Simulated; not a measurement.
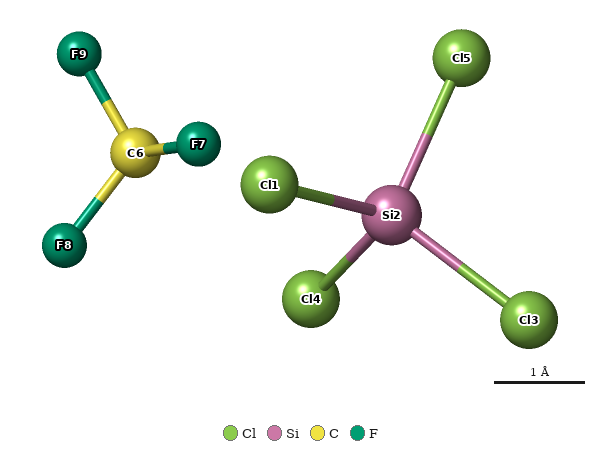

*The structure as given in the input (ball-and-stick view, seen at a tilt; atoms are numbered from 1 in the order of the input).*

## CCl4F3Si: geometry relaxation

System: CCl4F3Si, multiplicity 2.
Method: UKS PBE0-D4/def2-TZVP.

The geometry is a transition state displaced along its imaginary mode. The reaction was set up to form Cl1–C6 and to break Cl1–Si2 (atoms counted from 1 in the order of the input); sticks are drawn by distance alone. Figures and captions count atoms from 1; the log counts them from 0 in places.

## What the program printed
```
Functional definition: PBE0
  name "PBE0"
  cite "Adamo & Barone, J. Chem. Phys. 110, 6158 (1999) doi:10.1063/1.478522"
  cite "Perdew, Burke & Ernzerhof, Phys. Rev. Lett. 77, 3865 (1996) doi:10.1103/PhysRevLett.77.3865"
  parent pbe
  parameter a = 0.25
  parameter kappa = 0.804
  parameter beta = 0.06672455060314922
  exchange = (1 - a)*pbe_x(kappa = kappa, mu = beta*pi^2/3) + a*exact_x
  correlation = pbe_c(beta = beta)
1988 factors; their error is unknown
mean field evaluation 1: about -67134.0594 eV, gradient 2.7e1 eV
mean field evaluation 2: about -67132.9904 eV, gradient 3.5e1 eV
mean field evaluation 4: about -67136.2902 eV, gradient 1.1e0 eV
mean field evaluation 8: about -67136.2974 eV, gradient 7.5e-2 eV
mean field evaluation 16: about -67136.5157 eV, gradient 2.5e-4 eV
mean field -67136.51573120 eV, -2467.2214463570 hartree, gradient 2.5e-5 eV, S^2 0.754499; 0 other end points of the search recorded, 0 dependent functions left out
the calculation of the forces begins
reference -67136.51576263 eV, -2467.2214475117 hartree; 58, 57 occupied and 251, 252 virtual orbitals, 1988 factors
relax step   1: F+E_penalty+E_count = -67136.83559719 eV  Δ(F+E_penalty+E_count) = +0.000e0 eV  max|allowed force component| = 1.846e0 eV/Å  Δτ_max = 0.0000 Å  (32 SCF iters, accepted)
these checks for a lower state are left out or cut short: starts, cluster_reference, orbital_swaps, neighbouring_geometries, increment
1988 factors; their error is unknown
mean field -67136.80533363 eV, -2467.2320890496 hartree, gradient 1.9e-5 eV, S^2 0.752771; 0 other end points of the search recorded, 0 dependent functions left out
the calculation of the forces begins
reference -67136.80536539 eV, -2467.2320902169 hartree; 58, 57 occupied and 251, 252 virtual orbitals, 1988 factors
relax step   2: F+E_penalty+E_count = -67137.12040109 eV  Δ(F+E_penalty+E_count) = -2.848e-1 eV  max|allowed force component| = 1.117e0 eV/Å  Δτ_max = 0.1544 Å  (33 SCF iters, accepted)
these checks for a lower state are left out or cut short: starts, cluster_reference, orbital_swaps, neighbouring_geometries, increment
1988 factors; their error is unknown
mean field evaluation 32: about -67137.0076 eV, gradient 7.7e-6 eV
mean field -67137.00760324 eV, -2467.2395223208 hartree, gradient 7.6e-6 eV, S^2 0.752029; 0 other end points of the search recorded, 0 dependent functions left out
the calculation of the forces begins
reference -67137.00763563 eV, -2467.2395235111 hartree; 58, 57 occupied and 251, 252 virtual orbitals, 1988 factors
relax step   3: F+E_penalty+E_count = -67137.31427268 eV  Δ(F+E_penalty+E_count) = -1.939e-1 eV  max|allowed force component| = 2.319e-1 eV/Å  Δτ_max = 0.1945 Å  (33 SCF iters, accepted)
these checks for a lower state are left out or cut short: starts, cluster_reference, orbital_swaps, neighbouring_geometries, increment
1988 factors; their error is unknown
mean field -67137.06957704 eV, -2467.2417998159 hartree, gradient 1.4e-5 eV, S^2 0.751953; 0 other end points of the search recorded, 0 dependent functions left out
the calculation of the forces begins
reference -67137.06961009 eV, -2467.2418010307 hartree; 58, 57 occupied and 251, 252 virtual orbitals, 1988 factors
relax step   4: F+E_penalty+E_count = -67137.36715931 eV  Δ(F+E_penalty+E_count) = -5.289e-2 eV  max|allowed force component| = 1.200e-1 eV/Å  Δτ_max = 0.1695 Å  (33 SCF iters, accepted)
these checks for a lower state are left out or cut short: starts, cluster_reference, orbital_swaps, neighbouring_geometries, increment
1988 factors; their error is unknown
mean field -67137.06635330 eV, -2467.2416813457 hartree, gradient 1.3e-5 eV, S^2 0.751915; 0 other end points of the search recorded, 0 dependent functions left out
the calculation of the forces begins
reference -67137.06638670 eV, -2467.2416825731 hartree; 58, 57 occupied and 251, 252 virtual orbitals, 1988 factors
relax step   5: F+E_penalty+E_count = -67137.35973590 eV  Δ(F+E_penalty+E_count) = +7.423e-3 eV  max|allowed force component| = 1.005e0 eV/Å  Δτ_max = 0.1157 Å  (34 SCF iters, rejected (line search))
these checks for a lower state are left out or cut short: starts, cluster_reference, orbital_swaps, neighbouring_geometries, increment
1988 factors; their error is unknown
mean field -67137.07862022 eV, -2467.2421321469 hartree, gradient 1.2e-5 eV, S^2 0.751936; 0 other end points of the search recorded, 0 dependent functions left out
the calculation of the forces begins
reference -67137.07865346 eV, -2467.2421333685 hartree; 58, 57 occupied and 251, 252 virtual orbitals, 1988 factors
relax step   6: F+E_penalty+E_count = -67137.37378926 eV  Δ(F+E_penalty+E_count) = -6.630e-3 eV  max|allowed force component| = 3.238e-2 eV/Å  Δτ_max = 0.0563 Å  (35 SCF iters, accepted)
these checks for a lower state are left out or cut short: starts, cluster_reference, orbital_swaps, neighbouring_geometries, increment
1988 factors; their error is unknown
mean field -67137.08673278 eV, -2467.2424302778 hartree, gradient 1.1e-5 eV, S^2 0.751920; 0 other end points of the search recorded, 0 dependent functions left out
the calculation of the forces begins
reference -67137.08676629 eV, -2467.2424315092 hartree; 58, 57 occupied and 251, 252 virtual orbitals, 1988 factors
relax step   7: F+E_penalty+E_count = -67137.37805742 eV  Δ(F+E_penalty+E_count) = -4.268e-3 eV  max|allowed force component| = 7.173e-2 eV/Å  Δτ_max = 0.0835 Å  (34 SCF iters, accepted)
these checks for a lower state are left out or cut short: starts, cluster_reference, orbital_swaps, neighbouring_geometries, increment
1988 factors; their error is unknown
mean field evaluation 64: about -67137.0893 eV, gradient 2.4e-1 eV
mean field -67137.08943127 eV, -2467.2425294455 hartree, gradient 1.0e-5 eV, S^2 0.751919; 0 other end points of the search recorded, 0 dependent functions left out
the calculation of the forces begins
reference -67137.08946491 eV, -2467.2425306816 hartree; 58, 57 occupied and 251, 252 virtual orbitals, 1988 factors
relax step   8: F+E_penalty+E_count = -67137.37896891 eV  Δ(F+E_penalty+E_count) = -9.115e-4 eV  max|allowed force component| = 1.428e-2 eV/Å  Δτ_max = 0.0438 Å  (35 SCF iters, accepted)
these checks for a lower state are left out or cut short: starts, cluster_reference, orbital_swaps, neighbouring_geometries, increment
1988 factors; their error is unknown
mean field -67137.08970064 eV, -2467.2425393448 hartree, gradient 1.0e-5 eV, S^2 0.751917; 0 other end points of the search recorded, 0 dependent functions left out
the calculation of the forces begins
reference -67137.08973430 eV, -2467.2425405818 hartree; 58, 57 occupied and 251, 252 virtual orbitals, 1988 factors
relax step   9: F+E_penalty+E_count = -67137.37891422 eV  Δ(F+E_penalty+E_count) = +5.468e-5 eV  max|allowed force component| = 7.796e-2 eV/Å  Δτ_max = 0.0087 Å  (35 SCF iters, rejected (line search))
these checks for a lower state are left out or cut short: starts, cluster_reference, orbital_swaps, neighbouring_geometries, increment
1988 factors; their error is unknown
mean field -67137.08968954 eV, -2467.2425389369 hartree, gradient 5.9e-5 eV, S^2 0.751919; 0 other end points of the search recorded, 0 dependent functions left out
the calculation of the forces begins
reference -67137.08972319 eV, -2467.2425401735 hartree; 58, 57 occupied and 251, 252 virtual orbitals, 1988 factors
relax step  10: F+E_penalty+E_count = -67137.37901367 eV  Δ(F+E_penalty+E_count) = -4.476e-5 eV  max|allowed force component| = 2.878e-3 eV/Å  Δτ_max = 0.0043 Å  (24 SCF iters, accepted)
these checks for a lower state are left out or cut short: starts, cluster_reference, orbital_swaps, neighbouring_geometries, increment
1988 factors; their error is unknown
mean field -67137.09028798 eV, -2467.2425609291 hartree, gradient 8.5e-5 eV, S^2 0.751918; 0 other end points of the search recorded, 0 dependent functions left out
the calculation of the forces begins
reference -67137.09032167 eV, -2467.2425621672 hartree; 58, 57 occupied and 251, 252 virtual orbitals, 1988 factors
relax step  11: F+E_penalty+E_count = -67137.37905779 eV  Δ(F+E_penalty+E_count) = -4.412e-5 eV  max|allowed force component| = 2.339e-3 eV/Å  Δτ_max = 0.0132 Å  (24 SCF iters, accepted)
1988 factors; their error is unknown
mean field evaluation 96: about -67137.0903 eV, gradient 3.2e-2 eV
```

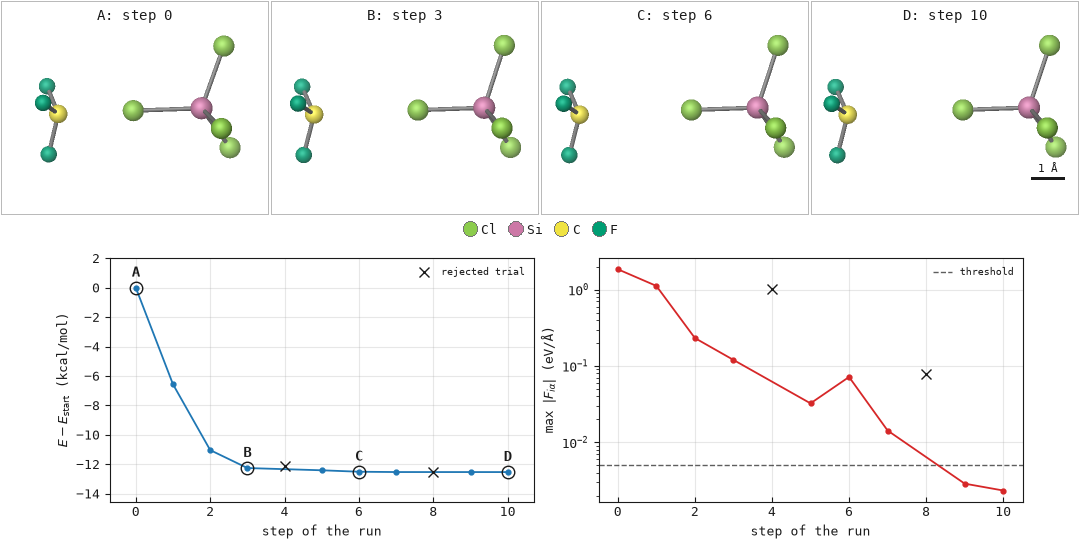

*Frames of the relaxation (ball-and-stick view, seen at a tilt) above the curves, on which the letters mark them (the first geometry is step 0 here and step 1 in the log).*

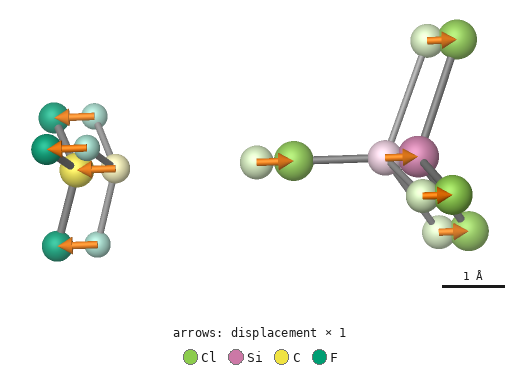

*Start (faint) and end (solid) with the displacements as orange arrows, at true length (ball-and-stick view, seen at a tilt). The two geometries are laid on each other by the best rigid fit.*

The largest moves after the best rigid fit, 0.66 Å, are those of F7, F8 and F9. By element the largest moves are F 0.66 Å, C 0.63 Å, Cl 0.60 Å, Si 0.54 Å. Distances before and after: Cl1–Si2 2.089 → 2.024 Å, Si2–Cl3 2.035 → 2.021 Å, C6–F7 1.303 → 1.312 Å. The energy falls by 12.5 kcal/mol in 10 geometry steps. The largest force component goes from 1.8 to 0.0023 eV/Å. The line search rejected the trial steps at points 4, 8 (counted from 0) and went back. (Atoms are counted from 1 in the order of the input.)

```
mean field -67137.09028798 eV, -2467.2425609291 hartree, gradient 8.5e-5 eV, S^2 0.751918; 1 other end points of the search recorded, 0 dependent functions left out
the calculation of the forces begins
reference -67137.09032167 eV, -2467.2425621672 hartree; 58, 57 occupied and 251, 252 virtual orbitals, 1988 factors
Total energy: -67137.37909148 eV, -2467.2531742618 hartree
Atom 0 at    -0.084559     0.022115    -0.568680 Å, force    -0.000063     0.000029    -0.000378 eV/Å
Atom 1 at    -0.406454     0.054229    -2.566161 Å, force    -0.000104    -0.000021    -0.000556 eV/Å
Atom 2 at    -0.202683    -1.814258    -3.308986 Å, force    -0.000092     0.000737     0.000210 eV/Å
Atom 3 at    -2.276056     0.727926    -2.933962 Å, force     0.000716    -0.000268     0.000036 eV/Å
Atom 4 at     0.939069     1.280997    -3.443188 Å, force    -0.000533    -0.000471     0.000231 eV/Å
Atom 5 at     0.462538    -0.059664     2.914243 Å, force    -0.000079     0.000019    -0.000466 eV/Å
Atom 6 at     1.404641    -0.944729     3.141186 Å, force    -0.001651     0.001671     0.000576 eV/Å
Atom 7 at    -0.670018    -0.409090     3.477815 Å, force     0.002337     0.000642    -0.000047 eV/Å
Atom 8 at     0.833521     1.142575     3.287631 Å, force    -0.000531    -0.002339     0.000393 eV/Å
Dipole moment:    -0.010018     0.001550    -0.063863 e Å
```

## Trajectory as extended XYZ (Å, eV, eV/Å), 11 frames, from step=1 to step=11
```
9
Properties=species:S:1:pos:R:3:forces:R:3 step=1 energy=-67136.83560
Cl    0.0096    0.0095    0.0248   -0.2914   0.0408  -1.8464
Si   -0.3224    0.0438   -2.0379   -0.0280   0.0013  -0.1744
Cl   -0.1274   -1.8212   -2.8291    0.0074   0.1553   0.2130
Cl   -2.1972    0.7169   -2.4552    0.1808  -0.0585   0.1817
Cl    1.0125    1.2689   -2.9651   -0.0883  -0.1050   0.2256
C     0.3640   -0.0474    2.2944    0.0321   0.0007   0.1928
F     1.3015   -0.9300    2.4961    0.3124  -0.2581   0.3576
F    -0.7708   -0.3953    2.8326   -0.2747  -0.1064   0.4529
F     0.7302    1.1550    2.6393    0.1498   0.3301   0.3972
9
Properties=species:S:1:pos:R:3:forces:R:3 step=2 energy=-67137.12040
Cl   -0.0149    0.0120   -0.1276   -0.1758   0.0258  -1.1173
Si   -0.3430    0.0460   -2.1665    0.0857  -0.0098   0.5351
Cl   -0.1279   -1.8443   -2.8597   -0.0386   0.1618  -0.0702
Cl   -2.2242    0.7262   -2.4807    0.1392  -0.0552  -0.1011
Cl    1.0266    1.2853   -2.9964   -0.1374  -0.1035  -0.0553
C     0.3748   -0.0487    2.3622    0.1046  -0.0135   0.6630
F     1.3149   -0.9296    2.5968    0.1766  -0.1688   0.0181
F    -0.7515   -0.3963    2.9324   -0.2210  -0.0662   0.0827
F     0.7453    1.1495    2.7393    0.0666   0.2293   0.0450
9
Properties=species:S:1:pos:R:3:forces:R:3 step=3 energy=-67137.31427
Cl   -0.0437    0.0167   -0.3116    0.0323  -0.0029   0.1992
Si   -0.3638    0.0485   -2.2967    0.0031  -0.0024   0.0238
Cl   -0.1540   -1.8229   -3.0044    0.0009  -0.1573  -0.1633
Cl   -2.2298    0.7226   -2.6285   -0.1777   0.0593  -0.1323
Cl    0.9893    1.2762   -3.1380    0.1019   0.1092  -0.1785
C     0.4053   -0.0527    2.5542    0.0363  -0.0054   0.2319
F     1.3489   -0.9383    2.7814   -0.0510   0.0517   0.0158
F    -0.7286   -0.4020    3.1188    0.0714   0.0200  -0.0042
F     0.7764    1.1520    2.9248   -0.0173  -0.0722   0.0076
9
Properties=species:S:1:pos:R:3:forces:R:3 step=4 energy=-67137.36716
Cl   -0.0610    0.0189   -0.4208   -0.0085   0.0016  -0.0550
Si   -0.3833    0.0513   -2.4204    0.0114  -0.0008   0.0695
Cl   -0.1764   -1.8230   -3.1492   -0.0108   0.0375  -0.0291
Cl   -2.2559    0.7266   -2.7728    0.0305  -0.0124  -0.0363
Cl    0.9689    1.2815   -3.2837   -0.0346  -0.0242  -0.0257
C     0.4315   -0.0562    2.7201    0.0187  -0.0030   0.1200
F     1.3747   -0.9412    2.9487   -0.0367   0.0348  -0.0083
F    -0.7012   -0.4053    3.2858    0.0444   0.0138  -0.0215
F     0.8027    1.1475    3.0922   -0.0144  -0.0474  -0.0137
9
Properties=species:S:1:pos:R:3:forces:R:3 step=5 energy=-67137.35974 accepted=F
Cl   -0.0716    0.0201   -0.4861    0.0008   0.0001   0.0040
Si   -0.3932    0.0524   -2.4826   -0.0015   0.0001  -0.0091
Cl   -0.1892   -1.8165   -3.2242   -0.0011  -0.0003  -0.0070
Cl   -2.2631    0.7263   -2.8490   -0.0015   0.0002  -0.0069
Cl    0.9529    1.2795   -3.3582   -0.0008   0.0003  -0.0069
C     0.4499   -0.0581    2.8343   -0.1561   0.0269  -1.0052
F     1.3897   -0.9452    3.0270    0.1324  -0.0880   0.3291
F    -0.6921   -0.4078    3.3646   -0.0537  -0.0398   0.3592
F     0.8166    1.1493    3.1741    0.0814   0.1004   0.3427
9
Properties=species:S:1:pos:R:3:forces:R:3 step=6 energy=-67137.37379
Cl   -0.0671    0.0198   -0.4593   -0.0008   0.0002  -0.0056
Si   -0.3890    0.0520   -2.4562   -0.0006   0.0004  -0.0046
Cl   -0.1844   -1.8179   -3.1949   -0.0025   0.0036  -0.0117
Cl   -2.2592    0.7261   -2.8194    0.0014  -0.0011  -0.0124
Cl    0.9583    1.2796   -3.3291   -0.0048  -0.0022  -0.0115
C     0.4404   -0.0572    2.7757   -0.0050   0.0008  -0.0324
F     1.3828   -0.9421    3.0006    0.0014   0.0021   0.0265
F    -0.6928   -0.4063    3.3375    0.0077   0.0005   0.0255
F     0.8110    1.1462    3.1450    0.0032  -0.0044   0.0263
9
Properties=species:S:1:pos:R:3:forces:R:3 step=7 energy=-67137.37806
Cl   -0.0773    0.0210   -0.5232   -0.0029   0.0005  -0.0184
Si   -0.3994    0.0533   -2.5217    0.0051   0.0000   0.0307
Cl   -0.1947   -1.8169   -3.2603   -0.0034   0.0115  -0.0087
Cl   -2.2699    0.7276   -2.8848    0.0095  -0.0041  -0.0109
Cl    0.9481    1.2811   -3.3946   -0.0106  -0.0076  -0.0075
C     0.4533   -0.0586    2.8565   -0.0111   0.0020  -0.0717
F     1.3947   -0.9429    3.0821    0.0440  -0.0399   0.0216
F    -0.6787   -0.4076    3.4185   -0.0489  -0.0159   0.0367
F     0.8238    1.1432    3.2274    0.0184   0.0536   0.0282
9
Properties=species:S:1:pos:R:3:forces:R:3 step=8 energy=-67137.37897
Cl   -0.0824    0.0218   -0.5550    0.0009  -0.0001   0.0058
Si   -0.4042    0.0539   -2.5519   -0.0023   0.0003  -0.0143
Cl   -0.2008   -1.8138   -3.2961    0.0015  -0.0076   0.0011
Cl   -2.2733    0.7274   -2.9211   -0.0069   0.0027   0.0026
Cl    0.9406    1.2803   -3.4301    0.0060   0.0048   0.0005
C     0.4599   -0.0594    2.8974    0.0006   0.0000   0.0031
F     1.4019   -0.9442    3.1247    0.0054  -0.0054  -0.0006
F    -0.6724   -0.4087    3.4612   -0.0072  -0.0021   0.0014
F     0.8308    1.1427    3.2707    0.0019   0.0074   0.0004
9
Properties=species:S:1:pos:R:3:forces:R:3 step=9 energy=-67137.37891 accepted=F
Cl   -0.0832    0.0220   -0.5603   -0.0002   0.0000  -0.0009
Si   -0.4051    0.0541   -2.5577   -0.0005  -0.0001  -0.0025
Cl   -0.2014   -1.8142   -3.3008    0.0004  -0.0020   0.0003
Cl   -2.2746    0.7277   -2.9259   -0.0019   0.0007   0.0007
Cl    0.9402    1.2807   -3.4351    0.0017   0.0014   0.0000
C     0.4612   -0.0595    2.9060   -0.0122   0.0021  -0.0780
F     1.4033   -0.9449    3.1302    0.0019   0.0015   0.0272
F    -0.6723   -0.4090    3.4670    0.0072   0.0001   0.0263
F     0.8319    1.1433    3.2766    0.0034  -0.0038   0.0269
9
Properties=species:S:1:pos:R:3:forces:R:3 step=10 energy=-67137.37901
Cl   -0.0830    0.0219   -0.5588    0.0004   0.0000   0.0023
Si   -0.4049    0.0540   -2.5561   -0.0005   0.0000  -0.0029
Cl   -0.2010   -1.8146   -3.2986   -0.0004   0.0014  -0.0008
Cl   -2.2745    0.7278   -2.9235    0.0011  -0.0005  -0.0011
Cl    0.9408    1.2809   -3.4328   -0.0012  -0.0009  -0.0008
C     0.4605   -0.0595    2.9014    0.0003   0.0000   0.0016
F     1.4026   -0.9444    3.1285    0.0001   0.0000   0.0005
F    -0.6720   -0.4088    3.4651    0.0001   0.0000   0.0005
F     0.8314    1.1428    3.2746    0.0001   0.0000   0.0006
9
Properties=species:S:1:pos:R:3:forces:R:3 step=11 energy=-67137.37906
Cl   -0.0846    0.0221   -0.5687   -0.0001   0.0000  -0.0004
Si   -0.4065    0.0542   -2.5662   -0.0001   0.0000  -0.0006
Cl   -0.2027   -1.8143   -3.3090   -0.0001   0.0007   0.0002
Cl   -2.2761    0.7279   -2.9340    0.0007  -0.0003   0.0000
Cl    0.9391    1.2810   -3.4432   -0.0005  -0.0005   0.0002
C     0.4625   -0.0597    2.9142   -0.0001   0.0000  -0.0005
F     1.4046   -0.9447    3.1412   -0.0017   0.0017   0.0006
F    -0.6700   -0.4091    3.4778    0.0023   0.0006   0.0000
F     0.8335    1.1426    3.2876   -0.0005  -0.0023   0.0004
```

This output came from the following input.

## The input
```yaml
crystal:
  periodic: [false, false, false]
  atoms:
    - {symbol: Cl, position_ang: [0.009569, 0.009517, 0.024797]}
    - {symbol: Si, position_ang: [-0.322378, 0.043789, -2.037860]}
    - {symbol: Cl, position_ang: [-0.127365, -1.821243, -2.829150]}
    - {symbol: Cl, position_ang: [-2.197215, 0.716892, -2.455213]}
    - {symbol: Cl, position_ang: [1.012452, 1.268902, -2.965102]}
    - {symbol: C, position_ang: [0.364014, -0.047423, 2.294395]}
    - {symbol: F, position_ang: [1.301514, -0.930010, 2.496129]}
    - {symbol: F, position_ang: [-0.770835, -0.395314, 2.832558]}
    - {symbol: F, position_ang: [0.730245, 1.154991, 2.639345]}
basis:
  gaussian: {orbitals: def2-TZVP}
magnetization: {spin_polarized: true, initial_magnetization: 1}
hamiltonian: {xc: pbe0, dispersion: d4}
relax: {f_tol: 0.005, max_steps: 200}
```

Run as:
```bash
dft run in.yaml --threads 4 --pin off --events-out ev --progress --plain --max-ram 66560MiB --backend cuda --devices 0, --max-vram 37GiB
```

## Key numbers

| quantity | value |
| --- | --- |
| outcome | converged |
| total energy | −67137.3791 eV |
| mean-field energy | −67137.0903 eV |
| dispersion energy | −0.2888 eV |
| ⟨S²⟩ | 0.752 |
| SCF solution under orbital rotations | stable |
| largest force (length of the vector) at the end | 0.002 eV/Å |
| dipole moment | 0.31 D |
| hardware | 4 CPU threads and a GPU, shared host |
| wall time | 53 s (CPU time 62 s) |
| peak memory | 1.1 GiB |

Hardware: one NVIDIA H100 GPU, with 4 threads of AMD EPYC 7R13. The machine and GPU were shared with other jobs. The program was a development build.
